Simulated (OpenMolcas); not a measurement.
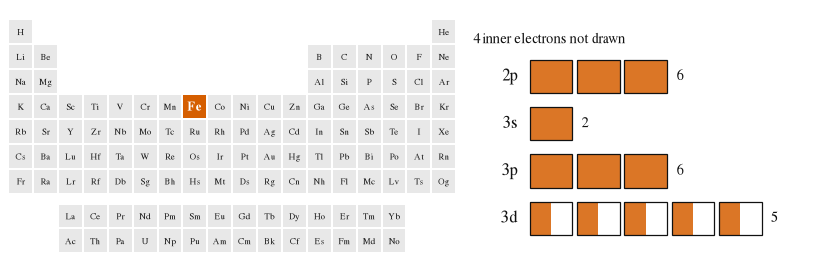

Figure 1. Left, the place of iron in the periodic table; right, the outer shells of the leading configuration of the lowest level: a box for each of the 2l + 1 orbitals, shaded by the share of the shell that is filled, with the electron count at the right.

**Fe³⁺: multiconfigurational calculation**

- system: Fe³⁺, among 4 point charges of −2 e at 2.28 Å, tetrahedron (Td), whose field is part of the energies.
- method: state-averaged SS-CASPT2, IPEA shift 0.25, imaginary shift 0.1 hartree, closed shells 3s 3p correlated, active space 5 electrons in the shell 3d, basis ANO-RCC-VTZP, DKH2 scalar Hamiltonian, spin-orbit coupling by RASSI with atomic mean-field integrals (OpenMolcas)

### Input file
```
&GATEWAY
Coord
1

Fe 0.0 0.0 0.0
Basis=ANO-RCC-VTZP
Group=NoSym
NoMove
AngMom=0.0 0.0 0.0
AMFI
XField
4 Angstrom 0
1.316359 1.316359 1.316359 -2.000000
1.316359 -1.316359 -1.316359 -2.000000
-1.316359 1.316359 -1.316359 -2.000000
-1.316359 -1.316359 1.316359 -2.000000
&SEWARD
&RASSCF
FileOrb=start.orb
Symmetry=1
Spin=6
nActEl=5 0 0
Inactive=9
Ras2=5
CIRoot=1 1 1
SDav=1
CIMx=300
Iter=120 100
PrWF=0.3
OrbListing=Nothing
MaxOrb=0
>>> COPY $Project.JobIph JOB001
&RASSCF
FileOrb=start.orb
Symmetry=1
Spin=4
nActEl=5 0 0
Inactive=9
Ras2=5
CIRoot=24 24 1
SDav=24
CIMx=300
Iter=120 100
PrWF=0.3
OrbListing=Nothing
MaxOrb=0
>>> COPY $Project.JobIph JOB002
&RASSCF
FileOrb=start.orb
Symmetry=1
Spin=2
nActEl=5 0 0
Inactive=9
Ras2=5
CIRoot=75 75 1
SDav=75
CIMx=300
Iter=120 100
PrWF=0.3
OrbListing=Nothing
MaxOrb=0
>>> COPY $Project.JobIph JOB003
&RASSI
NrOfJobIphs=3 1 24 75
1
1 2 3 4 5 6 7 8 9 10 11 12 13 14 15 16 17 18 19 20 21 22 23 24
1 2 3 4 5 6 7 8 9 10 11 12 13 14 15 16 17 18 19 20 21 22 23 24 25 26 27
28 29 30 31 32 33 34 35 36 37 38 39 40 41 42 43 44 45 46 47 48 49 50 51
52 53 54 55 56 57 58 59 60 61 62 63 64 65 66 67 68 69 70 71 72 73 74 75
IphNames
JOB001
JOB002
JOB003
EJob
SpinOrbit
DIPRint=1.0
SOCoupling=1000.0
Subsets=2
Property=9
'ANGMOM' 1 'ANGMOM' 2 'ANGMOM' 3 'MLTPL  1' 1 'MLTPL  1' 2 'MLTPL  1' 3
'AMFI' 1 'AMFI' 2 'AMFI' 3
SOProperty=3
'ANGMOM' 1 'ANGMOM' 2 'ANGMOM' 3
>>> COPY JOB001 $Project.JobIph
&CASPT2
Multistate=1 1
Frozen=5
IPEA=0.25
Imaginary=0.1
MaxIter=60
WThr=0.0 0.3 0.05
PrWF=0.5
NoMix
>>> COPY JOB002 $Project.JobIph
&CASPT2
Multistate=24 1 2 3 4 5 6 7 8 9 10 11 12 13 14 15 16 17 18 19 20 21 22
23 24
NoMult
Frozen=5
IPEA=0.25
Imaginary=0.1
MaxIter=60
WThr=0.0 0.3 0.05
PrWF=0.5
NoMix
>>> COPY JOB003 $Project.JobIph
&CASPT2
Multistate=75 1 2 3 4 5 6 7 8 9 10 11 12 13 14 15 16 17 18 19 20 21 22
23 24 25 26 27 28 29 30 31 32 33 34 35 36 37 38 39 40 41 42 43 44 45 46
47 48 49 50 51 52 53 54 55 56 57 58 59 60 61 62 63 64 65 66 67 68 69 70
71 72 73 74 75
NoMult
Frozen=5
IPEA=0.25
Imaginary=0.1
MaxIter=60
WThr=0.0 0.3 0.05
PrWF=0.5
NoMix
```

The file start.orb holds starting orbitals from an earlier step. A driver script formed the levels outside the program, from RASSI's spin-orbit matrix and the CASPT2 energies (for multi-state variants, the effective Hamiltonian), averaged over the components of each term or state. The log and the time are those of the CASPT2 step.

Run as:
```bash
OMP_NUM_THREADS=1 MOLCAS_MEM=1689 MOLCAS_PROJECT=a pymolcas a.inp > a.log  # once for each step of the input, in one work folder
```

### Output (extracts)
```
--- CASPT2 ---
Orbital specifications:
      -----------------------

      Symmetry species                           1
                                                 a
      Frozen orbitals                            5
      Inactive orbitals                          4
      Active orbitals                            5
      Secondary orbitals                        45
      Deleted orbitals                           0
      Number of basis functions                 59
Type of calculation                        SS-CASPT2
      Fock operator                              state-specific
      IPEA shift                                 0.25
      Real shift                                 0.00
      Imaginary shift                            0.10
      The input orbitals will be transformed to quasi-canonical
Reference energy:       -1275.0571069484
      E2 (Non-variational):      -0.3739574233
      Shift correction:          -0.0000657061
      E2 (Variational):          -0.3740231295
      Total energy:           -1275.4311300779
      Residual norm:              0.0000009528
      Reference weight:           0.95762
      Contributions to the CASPT2 correlation energy
      Active & Virtual Only:         -0.0729995222
      One Inactive Excited:          -0.1971433978
      Two Inactive Excited:          -0.1038145034
::    CASPT2 Root  1     Total energy:  -1275.43113008
--- CASPT2 ---
Orbital specifications:
      -----------------------

      Symmetry species                           1
                                                 a
      Frozen orbitals                            5
      Inactive orbitals                          4
      Active orbitals                            5
      Secondary orbitals                        45
      Deleted orbitals                           0
      Number of basis functions                 59
Type of calculation                        SS-CASPT2
      Fock operator                              state-specific
      IPEA shift                                 0.25
      Real shift                                 0.00
      Imaginary shift                            0.10
      The input orbitals will be transformed to quasi-canonical
Reference energy:       -1274.8878964772
      E2 (Non-variational):      -0.3914608651
      Shift correction:          -0.0000755452
      E2 (Variational):          -0.3915364103
      Total energy:           -1275.2794328875
      Residual norm:              0.0000003091
      Reference weight:           0.95451
      Contributions to the CASPT2 correlation energy
      Active & Virtual Only:         -0.0822739920
      One Inactive Excited:          -0.2061662895
      Two Inactive Excited:          -0.1030205836
Reference energy:       -1274.8878964772
      E2 (Non-variational):      -0.3915714653
      Shift correction:          -0.0000754846
      E2 (Variational):          -0.3916469499
      Total energy:           -1275.2795434271
      Residual norm:              0.0000002957
      Reference weight:           0.95448
      Contributions to the CASPT2 correlation energy
      Active & Virtual Only:         -0.0823111134
      One Inactive Excited:          -0.2062279787
      Two Inactive Excited:          -0.1030323732
::    CASPT2 Root  1     Total energy:  -1275.27943289
::    CASPT2 Root  2     Total energy:  -1275.27954343
::    CASPT2 Root  3     Total energy:  -1275.27938440
::    CASPT2 Root  4     Total energy:  -1275.27852511
::    CASPT2 Root  5     Total energy:  -1275.27897906
::    CASPT2 Root  6     Total energy:  -1275.27899333
::    CASPT2 Root  7     Total energy:  -1275.27894241
::    CASPT2 Root  8     Total energy:  -1275.27888405
::    CASPT2 Root  9     Total energy:  -1275.27879759
::    CASPT2 Root 10     Total energy:  -1275.26163835
::    CASPT2 Root 11     Total energy:  -1275.26164197
::    CASPT2 Root 12     Total energy:  -1275.26165814
::    CASPT2 Root 13     Total energy:  -1275.24882314
::    CASPT2 Root 14     Total energy:  -1275.24884335
::    CASPT2 Root 15     Total energy:  -1275.24858811
::    CASPT2 Root 16     Total energy:  -1275.24865426
::    CASPT2 Root 17     Total energy:  -1275.24870594
::    CASPT2 Root 18     Total energy:  -1275.18262812
::    CASPT2 Root 19     Total energy:  -1275.18204354
::    CASPT2 Root 20     Total energy:  -1275.18148233
::    CASPT2 Root 21     Total energy:  -1275.18147039
::    CASPT2 Root 22     Total energy:  -1275.18160104
::    CASPT2 Root 23     Total energy:  -1275.18149197
::    CASPT2 Root 24     Total energy:  -1275.18158510
--- CASPT2 ---
Orbital specifications:
      -----------------------

      Symmetry species                           1
                                                 a
      Frozen orbitals                            5
      Inactive orbitals                          4
      Active orbitals                            5
      Secondary orbitals                        45
      Deleted orbitals                           0
      Number of basis functions                 59
Type of calculation                        SS-CASPT2
      Fock operator                              state-specific
      IPEA shift                                 0.25
      Real shift                                 0.00
      Imaginary shift                            0.10
      The input orbitals will be transformed to quasi-canonical
Reference energy:       -1274.8160849975
      E2 (Non-variational):      -0.3928344307
      Shift correction:          -0.0000751285
      E2 (Variational):          -0.3929095592
      Total energy:           -1275.2089945567
      Residual norm:              0.0000001215
      Reference weight:           0.95463
      Contributions to the CASPT2 correlation energy
      Active & Virtual Only:         -0.0813083510
      One Inactive Excited:          -0.2155381521
      Two Inactive Excited:          -0.0959879275
Reference energy:       -1274.8160849975
      E2 (Non-variational):      -0.3928587444
      Shift correction:          -0.0000751724
      E2 (Variational):          -0.3929339168
      Total energy:           -1275.2090189142
      Residual norm:              0.0000001219
      Reference weight:           0.95462
      Contributions to the CASPT2 correlation energy
      Active & Virtual Only:         -0.0813135606
      One Inactive Excited:          -0.2155544937
      Two Inactive Excited:          -0.0959906900
::    CASPT2 Root  1     Total energy:  -1275.20899456
::    CASPT2 Root  2     Total energy:  -1275.20901891
::    CASPT2 Root  3     Total energy:  -1275.20905697
::    CASPT2 Root  4     Total energy:  -1275.20919166
::    CASPT2 Root  5     Total energy:  -1275.20929736
::    CASPT2 Root  6     Total energy:  -1275.20929176
::    CASPT2 Root  7     Total energy:  -1275.20858762
::    CASPT2 Root  8     Total energy:  -1275.20871263
::    CASPT2 Root  9     Total energy:  -1275.21058265
::    CASPT2 Root 10     Total energy:  -1275.20980614
::    CASPT2 Root 11     Total energy:  -1275.20976155
::    CASPT2 Root 12     Total energy:  -1275.20853588
::    CASPT2 Root 13     Total energy:  -1275.20867342
::    CASPT2 Root 14     Total energy:  -1275.19159670
::    CASPT2 Root 15     Total energy:  -1275.19158747
::    CASPT2 Root 16     Total energy:  -1275.19166001
::    CASPT2 Root 17     Total energy:  -1275.19261899
::    CASPT2 Root 18     Total energy:  -1275.19261894
::    CASPT2 Root 19     Total energy:  -1275.18594139
::    CASPT2 Root 20     Total energy:  -1275.18606912
::    CASPT2 Root 21     Total energy:  -1275.18599912
::    CASPT2 Root 22     Total energy:  -1275.18648210
::    CASPT2 Root 23     Total energy:  -1275.18342459
::    CASPT2 Root 24     Total energy:  -1275.18341431
::    CASPT2 Root 25     Total energy:  -1275.18368055
::    CASPT2 Root 26     Total energy:  -1275.16376416
::    CASPT2 Root 27     Total energy:  -1275.16376882
::    CASPT2 Root 28     Total energy:  -1275.16365642
::    CASPT2 Root 29     Total energy:  -1275.16367137
::    CASPT2 Root 30     Total energy:  -1275.16364679
```

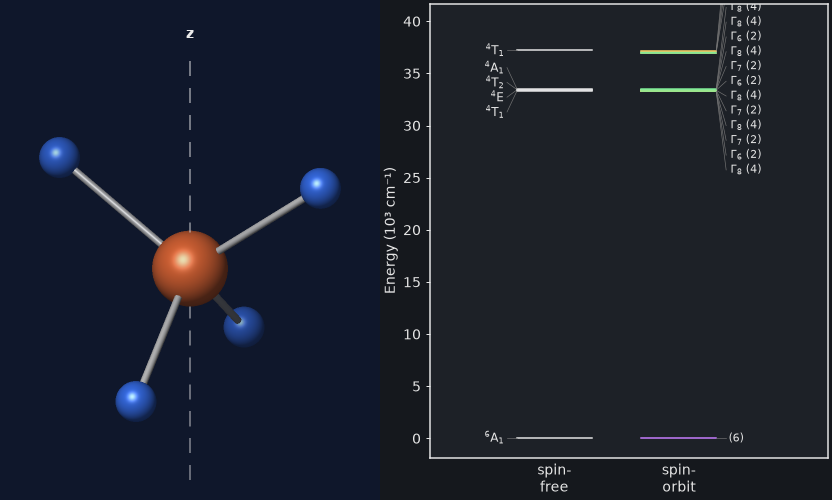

Figure 2. Fe³⁺ (3d⁵) among 4 point charges of −2 e at 2.28 Å, arranged as: tetrahedron (Td), with its levels. Labels give the representation in O, Td, D4 or D3 as the site allows (double group for half-integer spin) where it could be assigned and, in brackets, the degeneracy; spin-free states, where drawn, share the zero of the spin-orbit levels. The ground level is 6-fold degenerate, 100 % from states of spin multiplicity 6. The next level lies at 33,300 cm⁻¹ (Γ₈). The lowest spin-free state is ⁶A₁, from the free-ion S term.

### Summary

- outcome: converged
- energy of the lowest spin-free term: −1275.43113 hartree
- energy of the lowest spin-orbit level: −1275.43127 hartree
- CASPT2 correlation energy: −0.3740 hartree
- largest spread among components of a term: 180.2 cm⁻¹
- lowest reference weight: 0.945
- hardware: 1 thread of Arm Neoverse V2, 24 GiB of memory available, shared host
- wall time: 23 s
- peak memory: 0.37 GiB

### Remarks

The components of ²T2, which symmetry makes degenerate, are split by 180 cm⁻¹ in CASPT2, and those of 6 more by over 50 cm⁻¹. This is an artefact; the levels of such states rest on averages and are uncertain by about as much. Caveats: point charges lack covalency, field too small at true ligand charges.
